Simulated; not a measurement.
# AlGaHO+ (triplet): the correlation ladder, cc-pVDZ, part 2 of 2

Gaussian basis; cc-pVDZ, core rule «outside noble gas», up to 20 orbitals frozen. The steps go on from the part before.

## (7) CCSDT(Q) on ROHF

The input, in.yaml:

```yaml
crystal:
  periodic: [false, false, false]
  atoms:
    - {symbol: Al, position_ang: [0.000000, -0.205088, 2.032524]}
    - {symbol: Ga, position_ang: [0.000000, 0.111802, -0.338783]}
    - {symbol: O, position_ang: [0.000000, -0.204871, -2.144071]}
    - {symbol: H, position_ang: [0.000000, 1.008195, 3.059873]}
basis:
  gaussian: {orbitals: cc-pVDZ}
total_charge: 1
magnetization: {spin_polarized: false, initial_magnetization: 2}
correlation: {method: ccsdt_q, electrons: outside_noble_gas}
```

Started as:

```
dft run in.yaml --threads 1 --pin off --events-out ev --progress --plain --max-ram 2393MiB
```

The log of the run:

```text
Functional definition: HF
  name "HF"
  cite "Fock, Z. Phys. 61, 126 (1930) doi:10.1007/BF01340294"
  parent pbe
  exchange = exact_x
  correlation = 0
1201 factors; integrals over basis functions are off by at most 1.6e-7 eV
mean field evaluation 1: about -60935.2398 eV, gradient 8.2e1 eV
mean field evaluation 2: about -60935.2479 eV, gradient 8.2e1 eV
mean field evaluation 4: about -60941.0630 eV, gradient 6.0e1 eV
mean field evaluation 8: about -60960.5483 eV, gradient 3.4e0 eV
mean field evaluation 16: about -60960.6152 eV, gradient 2.9e-1 eV
mean field evaluation 32: about -60960.6329 eV, gradient 1.7e-4 eV
mean field evaluation 64: about -60959.2652 eV, gradient 3.4e-3 eV
mean field evaluation 96: about -60960.6289 eV, gradient 7.6e-1 eV
mean field evaluation 128: about -60960.0591 eV, gradient 7.6e0 eV
mean field evaluation 160: about -60960.6139 eV, gradient 2.6e-2 eV
mean field evaluation 192: about -60957.6144 eV, gradient 3.5e-4 eV
mean field evaluation 224: about -60959.2644 eV, gradient 1.5e-1 eV
mean field evaluation 256: about -60954.1234 eV, gradient 5.3e-3 eV
mean field evaluation 288: about -60957.1098 eV, gradient 7.8e-3 eV
mean field evaluation 320: about -60960.6103 eV, gradient 4.2e-1 eV
mean field evaluation 352: about -60953.1833 eV, gradient 1.1e1 eV
mean field evaluation 384: about -60959.3305 eV, gradient 9.3e-4 eV
mean field evaluation 416: about -60953.5979 eV, gradient 5.8e-3 eV
mean field evaluation 448: about -60952.6940 eV, gradient 5.1e-1 eV
mean field evaluation 480: about -60952.2752 eV, gradient 9.1e-1 eV
mean field evaluation 512: about -60947.0671 eV, gradient 4.8e1 eV
mean field evaluation 544: about -60956.9029 eV, gradient 2.2e0 eV
mean field evaluation 576: about -60957.1008 eV, gradient 5.2e-1 eV
mean field evaluation 608: about -60955.7006 eV, gradient 2.0e-2 eV
mean field evaluation 640: about -60950.7794 eV, gradient 1.5e-1 eV
mean field evaluation 672: about -60950.9010 eV, gradient 8.5e-3 eV
mean field evaluation 704: about -60957.6590 eV, gradient 6.9e-1 eV
mean field evaluation 736: about -60959.3303 eV, gradient 3.5e-1 eV
mean field evaluation 768: about -60952.1452 eV, gradient 1.5e1 eV
mean field evaluation 800: about -60957.1123 eV, gradient 5.9e-1 eV
mean field evaluation 832: about -60959.2782 eV, gradient 1.2e0 eV
mean field evaluation 864: about -60960.6139 eV, gradient 5.1e-2 eV
mean field evaluation 896: about -60957.0855 eV, gradient 1.2e0 eV
mean field evaluation 928: about -60956.9522 eV, gradient 2.1e-1 eV
mean field evaluation 960: about -60960.6139 eV, gradient 2.3e-6 eV
mean field -60960.63285540 eV, -2240.2619368348 hartree, gradient 1.8e-6 eV, S^2 2.000000; 18 other end points of the search recorded, 0 dependent functions left out
mean field evaluation 992: about -60960.8216 eV, gradient 2.1e0 eV
mean field evaluation 1024: about -60960.1461 eV, gradient 1.7e0 eV
mean field evaluation 1056: about -60960.8380 eV, gradient 7.3e-2 eV
mean field evaluation 1088: about -60954.9423 eV, gradient 4.3e0 eV
determinant -60960.63285540 eV, -2240.2619368348 hartree, with singles and doubles -60967.73183257 eV, -2240.5228194340 hartree
determinant -60960.61392723 eV, -2240.2612412375 hartree, with singles and doubles -60967.69622526 eV, -2240.5215108897 hartree
determinant -60959.33050522 eV, -2240.2140763485 hartree, with singles and doubles -60966.54895261 eV, -2240.4793493973 hartree
determinant -60959.26519138 eV, -2240.2116761094 hartree, with singles and doubles -60966.46733731 eV, -2240.4763500903 hartree
determinant -60959.06628980 eV, -2240.2043666111 hartree, with singles and doubles -60966.32879309 eV, -2240.4712586842 hartree
determinant -60957.61438411 eV, -2240.1510100609 hartree, with singles and doubles -60965.02412142 eV, -2240.4233128847 hartree
determinant -60960.63285540 eV, -2240.2619368348 hartree, with singles and doubles -60967.73555387 eV, -2240.5229561895 hartree
determinant -60960.61392723 eV, -2240.2612412375 hartree, with singles and doubles -60967.69900415 eV, -2240.5216130120 hartree
20 core orbitals not correlated, not the lowest: weight in the atoms' cores, before any rotation towards them, 0.541 or more for the frozen orbitals, at most 0.457 for the correlated occupied ones
reference -60960.63285540 eV, -2240.2619368348 hartree; 7, 5 occupied and 37, 39 virtual orbitals, 1201 factors
second order -6.09555738 eV of doubles, -0.10650051 eV of singles
cycle   1  -6.70336684 eV  change   -5.0e-1 eV  update   1.1e-1
cycle   2  -7.01741443 eV  change   -3.1e-1 eV  update   6.2e-2
cycle   3  -7.30377844 eV  change   -2.9e-1 eV  update   4.0e-2
cycle   4  -7.32362441 eV  change   -2.0e-2 eV  update   1.7e-2
cycle   5  -7.32005940 eV  change    3.6e-3 eV  update   1.2e-2
cycle   6  -7.32745725 eV  change   -7.4e-3 eV  update   6.2e-3
cycle   7  -7.33448501 eV  change   -7.0e-3 eV  update   4.1e-3
cycle   8  -7.33431628 eV  change    1.7e-4 eV  update   2.8e-3
cycle   9  -7.33375786 eV  change    5.6e-4 eV  update   1.9e-3
cycle  10  -7.33633266 eV  change   -2.6e-3 eV  update   1.4e-3
cycle  11  -7.33573842 eV  change    5.9e-4 eV  update   1.1e-3
cycle  12  -7.33650754 eV  change   -7.7e-4 eV  update   8.5e-4
cycle  13  -7.33686324 eV  change   -3.6e-4 eV  update   6.6e-4
cycle  14  -7.33676840 eV  change    9.5e-5 eV  update   5.4e-4
cycle  15  -7.33655009 eV  change    2.2e-4 eV  update   5.1e-4
cycle  16  -7.33652669 eV  change    2.3e-5 eV  update   3.7e-4
cycle  17  -7.33659640 eV  change   -7.0e-5 eV  update   2.6e-4
cycle  18  -7.33661485 eV  change   -1.8e-5 eV  update   2.0e-4
cycle  19  -7.33668296 eV  change   -6.8e-5 eV  update   1.4e-4
cycle  20  -7.33675850 eV  change   -7.6e-5 eV  update   1.0e-4
cycle  21  -7.33675156 eV  change    6.9e-6 eV  update   7.5e-5
cycle  22  -7.33671381 eV  change    3.8e-5 eV  update   5.9e-5
cycle  23  -7.33670436 eV  change    9.5e-6 eV  update   4.5e-5
cycle  24  -7.33668063 eV  change    2.4e-5 eV  update   3.8e-5
cycle  25  -7.33666010 eV  change    2.1e-5 eV  update   3.5e-5
cycle  26  -7.33665584 eV  change    4.3e-6 eV  update   3.3e-5
cycle  27  -7.33665761 eV  change   -1.8e-6 eV  update   2.6e-5
cycle  28  -7.33665670 eV  change    9.1e-7 eV  update   1.8e-5
cycle  29  -7.33666042 eV  change   -3.7e-6 eV  update   1.4e-5
cycle  30  -7.33666567 eV  change   -5.3e-6 eV  update   1.1e-5
cycle  31  -7.33666715 eV  change   -1.5e-6 eV  update   7.8e-6
cycle  32  -7.33666774 eV  change   -5.9e-7 eV  update   6.4e-6
cycle  33  -7.33666836 eV  change   -6.2e-7 eV  update   4.4e-6
cycle  34  -7.33666875 eV  change   -3.8e-7 eV  update   3.7e-6
cycle  35  -7.33666761 eV  change    1.1e-6 eV  update   2.8e-6
cycle  36  -7.33666766 eV  change   -4.7e-8 eV  update   2.4e-6
cycle  37  -7.33666782 eV  change   -1.6e-7 eV  update   2.2e-6
cycle  38  -7.33666750 eV  change    3.2e-7 eV  update   2.0e-6
cycle  39  -7.33666707 eV  change    4.3e-7 eV  update   1.7e-6
cycle  40  -7.33666710 eV  change   -2.9e-8 eV  update   1.2e-6
perturbative correction -0.01629999 eV, -0.0005990135 hartree
Total energy: -60967.98582248 eV, -2240.5321533911 hartree
```

It took 1.8 min on 1 thread of Arm Neoverse V2, shared host; peak memory 0.71 GiB.

From the report: correlation -7.3530 eV; T1 0.036; largest double amplitude 0.04.

## (8) CCSDT(Q) on UHF

in.yaml, as its differences from that of step 7:

```diff
@@ -10,3 +10,3 @@
 total_charge: 1
-magnetization: {spin_polarized: false, initial_magnetization: 2}
+magnetization: {spin_polarized: true, initial_magnetization: 2}
 correlation: {method: ccsdt_q, electrons: outside_noble_gas}
```

Same command.

The log of the run:

```text
Functional definition: HF
  name "HF"
  cite "Fock, Z. Phys. 61, 126 (1930) doi:10.1007/BF01340294"
  parent pbe
  exchange = exact_x
  correlation = 0
1201 factors; integrals over basis functions are off by at most 1.6e-7 eV
mean field evaluation 1: about -60935.7495 eV, gradient 6.0e1 eV
mean field evaluation 2: about -60935.7577 eV, gradient 6.0e1 eV
mean field evaluation 4: about -60945.2063 eV, gradient 3.7e1 eV
mean field evaluation 8: about -60959.2454 eV, gradient 1.9e0 eV
mean field evaluation 16: about -60960.8185 eV, gradient 5.3e-1 eV
mean field evaluation 32: about -60959.4672 eV, gradient 1.5e0 eV
mean field evaluation 64: about -60958.9330 eV, gradient 8.1e0 eV
mean field evaluation 96: about -60959.4423 eV, gradient 1.7e0 eV
mean field evaluation 128: about -60960.8379 eV, gradient 3.2e-1 eV
mean field evaluation 160: about -60959.4985 eV, gradient 3.5e-2 eV
mean field evaluation 192: about -60958.3025 eV, gradient 1.1e1 eV
mean field evaluation 224: about -60955.2760 eV, gradient 5.7e0 eV
mean field evaluation 256: about -60959.4975 eV, gradient 5.0e-3 eV
mean field evaluation 288: about -60959.4253 eV, gradient 3.7e-1 eV
mean field evaluation 320: about -60957.3158 eV, gradient 6.9e0 eV
mean field evaluation 352: about -60960.8088 eV, gradient 7.8e-4 eV
mean field evaluation 384: about -60957.0570 eV, gradient 5.4e0 eV
mean field evaluation 416: about -60956.5599 eV, gradient 7.6e0 eV
mean field evaluation 448: about -60955.6169 eV, gradient 2.0e-1 eV
mean field evaluation 480: about -60955.8322 eV, gradient 4.0e0 eV
mean field evaluation 512: about -60954.2705 eV, gradient 7.5e0 eV
mean field evaluation 544: about -60953.4584 eV, gradient 1.1e1 eV
mean field evaluation 576: about -60958.2403 eV, gradient 1.9e1 eV
mean field evaluation 608: about -60960.8088 eV, gradient 2.3e-2 eV
mean field evaluation 640: about -60959.4966 eV, gradient 7.8e-2 eV
mean field evaluation 672: about -60958.4317 eV, gradient 7.7e0 eV
mean field evaluation 704: about -60959.4246 eV, gradient 2.8e-1 eV
mean field evaluation 736: about -60957.8264 eV, gradient 4.1e-1 eV
mean field evaluation 768: about -60955.9109 eV, gradient 5.5e0 eV
mean field evaluation 800: about -60956.6676 eV, gradient 3.6e-2 eV
mean field evaluation 832: about -60950.1477 eV, gradient 1.5e1 eV
mean field evaluation 864: about -60956.3498 eV, gradient 6.8e-1 eV
mean field evaluation 896: about -60954.3652 eV, gradient 2.8e0 eV
mean field evaluation 928: about -60957.7171 eV, gradient 1.5e0 eV
mean field evaluation 960: about -60954.8573 eV, gradient 1.3e1 eV
mean field evaluation 992: about -60957.5295 eV, gradient 2.2e0 eV
mean field evaluation 1024: about -60957.3636 eV, gradient 8.0e-1 eV
mean field evaluation 1056: about -60957.1249 eV, gradient 1.5e-1 eV
mean field -60960.83830607 eV, -2240.2694870077 hartree, gradient 2.3e-6 eV, S^2 2.042368; 21 other end points of the search recorded, 0 dependent functions left out
determinant -60960.83830607 eV, -2240.2694870077 hartree, with singles and doubles -60967.73827468 eV, -2240.5230561771 hartree
determinant -60960.80881197 eV, -2240.2684031196 hartree, with singles and doubles -60967.70221950 eV, -2240.5217311739 hartree
determinant -60959.49748239 eV, -2240.2202126463 hartree, with singles and doubles -60966.55173169 eV, -2240.4794515266 hartree
determinant -60959.43255102 eV, -2240.2178264625 hartree, with singles and doubles -60966.47072880 eV, -2240.4764747252 hartree
determinant -60959.24401992 eV, -2240.2108980722 hartree, with singles and doubles -60966.33498356 eV, -2240.4714861796 hartree
determinant -60957.83307132 eV, -2240.1590466678 hartree, with singles and doubles -60965.03948091 eV, -2240.4238773354 hartree
determinant -60957.37297059 eV, -2240.1421382776 hartree, with singles and doubles -60963.50624046 eV, -2240.3675317881 hartree
determinant -60960.83830607 eV, -2240.2694870077 hartree, with singles and doubles -60967.74186522 eV, -2240.5231881271 hartree
determinant -60960.80881197 eV, -2240.2684031196 hartree, with singles and doubles -60967.70506341 eV, -2240.5218356855 hartree
20 core orbitals not correlated, not the lowest: weight in the atoms' cores, before any rotation towards them, 0.634 or more for the frozen orbitals, at most 0.364 for the correlated occupied ones
reference -60960.83830607 eV, -2240.2694870077 hartree; 7, 5 occupied and 37, 39 virtual orbitals, 1201 factors
second order -6.00512714 eV of doubles, -0.00000000 eV of singles
cycle   1  -6.50561981 eV  change   -5.0e-1 eV  update   1.1e-1
cycle   2  -6.81774239 eV  change   -3.1e-1 eV  update   6.0e-2
cycle   3  -7.10234929 eV  change   -2.8e-1 eV  update   3.8e-2
cycle   4  -7.12041141 eV  change   -1.8e-2 eV  update   1.6e-2
cycle   5  -7.11637605 eV  change    4.0e-3 eV  update   1.1e-2
cycle   6  -7.12280387 eV  change   -6.4e-3 eV  update   5.7e-3
cycle   7  -7.13022911 eV  change   -7.4e-3 eV  update   3.9e-3
cycle   8  -7.13081610 eV  change   -5.9e-4 eV  update   2.7e-3
cycle   9  -7.13054912 eV  change    2.7e-4 eV  update   1.8e-3
cycle  10  -7.13289715 eV  change   -2.3e-3 eV  update   1.3e-3
cycle  11  -7.13227136 eV  change    6.3e-4 eV  update   9.8e-4
cycle  12  -7.13292299 eV  change   -6.5e-4 eV  update   7.6e-4
cycle  13  -7.13324968 eV  change   -3.3e-4 eV  update   5.8e-4
cycle  14  -7.13319138 eV  change    5.8e-5 eV  update   4.9e-4
cycle  15  -7.13302492 eV  change    1.7e-4 eV  update   4.8e-4
cycle  16  -7.13301470 eV  change    1.0e-5 eV  update   3.7e-4
cycle  17  -7.13308610 eV  change   -7.1e-5 eV  update   2.5e-4
cycle  18  -7.13311040 eV  change   -2.4e-5 eV  update   1.9e-4
cycle  19  -7.13317074 eV  change   -6.0e-5 eV  update   1.3e-4
cycle  20  -7.13323437 eV  change   -6.4e-5 eV  update   9.1e-5
cycle  21  -7.13323036 eV  change    4.0e-6 eV  update   6.8e-5
cycle  22  -7.13319180 eV  change    3.9e-5 eV  update   5.4e-5
cycle  23  -7.13318059 eV  change    1.1e-5 eV  update   4.0e-5
cycle  24  -7.13315720 eV  change    2.3e-5 eV  update   3.2e-5
cycle  25  -7.13313991 eV  change    1.7e-5 eV  update   3.2e-5
cycle  26  -7.13313602 eV  change    3.9e-6 eV  update   3.0e-5
cycle  27  -7.13313625 eV  change   -2.3e-7 eV  update   2.3e-5
cycle  28  -7.13313410 eV  change    2.2e-6 eV  update   1.6e-5
cycle  29  -7.13313535 eV  change   -1.2e-6 eV  update   1.3e-5
cycle  30  -7.13313882 eV  change   -3.5e-6 eV  update   1.0e-5
cycle  31  -7.13313928 eV  change   -4.6e-7 eV  update   8.2e-6
cycle  32  -7.13313899 eV  change    2.9e-7 eV  update   6.7e-6
cycle  33  -7.13313987 eV  change   -8.8e-7 eV  update   4.8e-6
cycle  34  -7.13314035 eV  change   -4.8e-7 eV  update   4.5e-6
cycle  35  -7.13313923 eV  change    1.1e-6 eV  update   3.2e-6
cycle  36  -7.13313951 eV  change   -2.8e-7 eV  update   2.7e-6
cycle  37  -7.13313979 eV  change   -2.8e-7 eV  update   2.6e-6
cycle  38  -7.13313961 eV  change    1.8e-7 eV  update   2.5e-6
cycle  39  -7.13313922 eV  change    3.9e-7 eV  update   1.9e-6
cycle  40  -7.13313931 eV  change   -9.6e-8 eV  update   1.5e-6
perturbative correction -0.02145873 eV, -0.0007885936 hartree
Total energy: -60967.99290411 eV, -2240.5324136360 hartree
```

It took 1.8 min on 1 thread of Arm Neoverse V2, shared host; peak memory 0.56 GiB.

From the report: ⟨S²⟩ of the determinant 2.042 (pure triplet: 2.00); correlation -7.1546 eV; T1 0.028; largest double amplitude 0.04.

## (9) CASSCF and NEVPT2, 10 electrons in 10 orbitals

in.yaml, as its differences from that of step 8:

```diff
@@ -10,3 +10,3 @@
 total_charge: 1
-magnetization: {spin_polarized: true, initial_magnetization: 2}
-correlation: {method: ccsdt_q, electrons: outside_noble_gas}
+magnetization: {spin_polarized: false, initial_magnetization: 2}
+correlation: {method: sc_nevpt2, electrons: outside_noble_gas, active_space: {window: {electrons: 10, orbitals: 10}}}
```

Launched as before.

The log of the run:

```text
Functional definition: HF
  name "HF"
  cite "Fock, Z. Phys. 61, 126 (1930) doi:10.1007/BF01340294"
  parent pbe
  exchange = exact_x
  correlation = 0
675 factors; integrals over basis functions are off by at most 1.1e-3 eV
mean field evaluation 1: about -60935.2406 eV, gradient 8.2e1 eV
mean field evaluation 2: about -60935.2482 eV, gradient 8.2e1 eV
mean field evaluation 4: about -60941.0625 eV, gradient 6.0e1 eV
mean field evaluation 8: about -60960.5488 eV, gradient 3.4e0 eV
mean field evaluation 16: about -60960.6150 eV, gradient 2.9e-1 eV
mean field evaluation 32: about -60960.6326 eV, gradient 1.7e-4 eV
mean field evaluation 64: about -60960.6074 eV, gradient 1.8e0 eV
mean field evaluation 96: about -60959.2652 eV, gradient 2.1e-1 eV
mean field evaluation 128: about -60952.5946 eV, gradient 9.1e0 eV
mean field evaluation 160: about -60959.3392 eV, gradient 2.2e0 eV
mean field -60960.63261942 eV, -2240.2619281627 hartree, gradient 1.4e-6 eV, S^2 2.000000; 15 other end points of the search recorded, 0 dependent functions left out
reference -60960.63261942 eV, -2240.2619281627 hartree; 27, 25 occupied and 37, 39 virtual orbitals, 675 factors
state -60963.59048471 eV, -2240.3706277074 hartree
state -60963.59048471 eV, -2240.3706277074 hartree; corrected -60966.69815990 eV, -2240.4848326642 hartree
Total energy: -60966.69815990 eV, -2240.4848326642 hartree
```

It took 63 s on 1 thread of Arm Neoverse V2, shared host.

From the report: 32,144 determinants; active occupations 2.00, 1.99, 1.97, 1.97, 1.00, 0.99, 0.03, 0.03, 0.01, 0.01.

## (10) All levels against the top one

The yardstick is UCCSDT(Q), where the cluster series has nearly closed. Rows without a time are mean-field rows or come out of runs for another level: lower rungs of the coupled-cluster runs, CASSCF and MRCISD of the multireference runs, or the Hartree-Fock search.

Differences are taken before rounding.

```csv
method,energy from the lowest ROHF (meV),from UCCSDT(Q) (meV),time
ROHF,0.0,+7360.3,
UHF,-205.5,+7154.8,
RMP2,-6202.0,+1158.3,
UMP2,-6210.5,+1149.7,
RCCSD,-7102.7,+257.6,
UCCSD,-7109.0,+251.3,
RCCSD(T),-7295.5,+64.8,29 s
UCCSD(T),-7296.4,+63.9,36 s
BCCD(T),-7296.0,+64.3,31 s
RCCSDT,-7336.9,+23.4,
UCCSDT,-7338.8,+21.5,
RCCSDT(Q),-7353.2,+7.1,1.8 min
UCCSDT(Q),-7360.3,0,1.8 min
CASSCF frontier,-2957.9,+4402.4,
NEVPT2 frontier,-6065.5,+1294.7,63 s
```

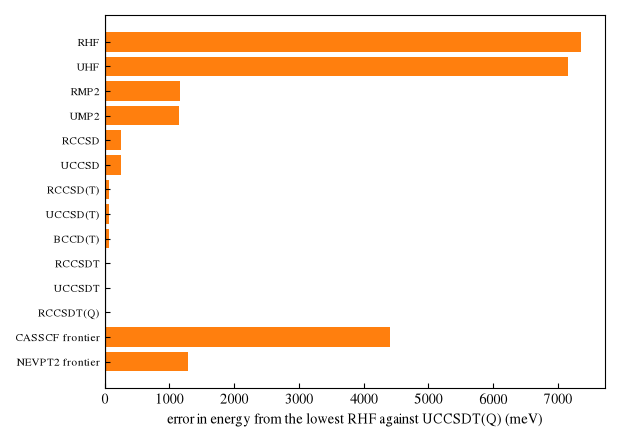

Error of each method against UCCSDT(Q).

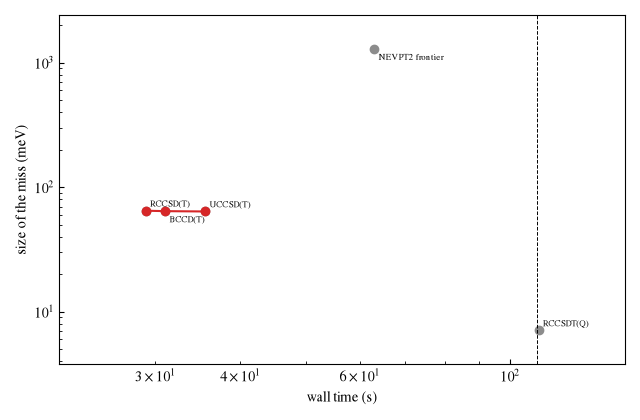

Accuracy for the time spent; red marks the levels that beat every quicker one drawn (of those quicker than the yardstick), and the dashed line is the time of UCCSDT(Q). Times are from a shared host.

Not comparable, so not listed: CISD as a restricted active space (open shells left free, so some higher excitations enter) (they don't share determinant, frozen orbitals or solution with the rows shown, or repeat one).

## (11) What came out

What follows sums up all 2 parts.

```
                         quantity                      value
    UCCSDT(Q) from the ROHF energy                 -7.3603 eV
              RMP2 from UCCSDT(Q)                +1158.3 meV
              UMP2 from UCCSDT(Q)                +1149.7 meV
             RCCSD from UCCSDT(Q)                 +257.6 meV
          RCCSD(T) from UCCSDT(Q)                  +64.8 meV
          UCCSD(T) from UCCSDT(Q)                  +63.9 meV
         RCCSDT(Q) from UCCSDT(Q)                   +7.1 meV
   NEVPT2 frontier from UCCSDT(Q)                +1294.7 meV
levels within 1 kcal/mol (43 meV)  RCCSDT, UCCSDT, RCCSDT(Q)
                    T1 diagnostic                      0.035
```

RCCSD(T) misses by +64.8 meV, 0.9 % of the correlation energy. These misses are within one basis, not against nature; the frozen cores of restricted and unrestricted runs differ, which can shift their rows.

For cost: UCCSD(T) gets within 63.9 meV in 36 s, where UCCSDT(Q) took 1.8 min; the quickest level in the cost chart, RCCSD(T), takes 29 s and misses by 64.8 meV.
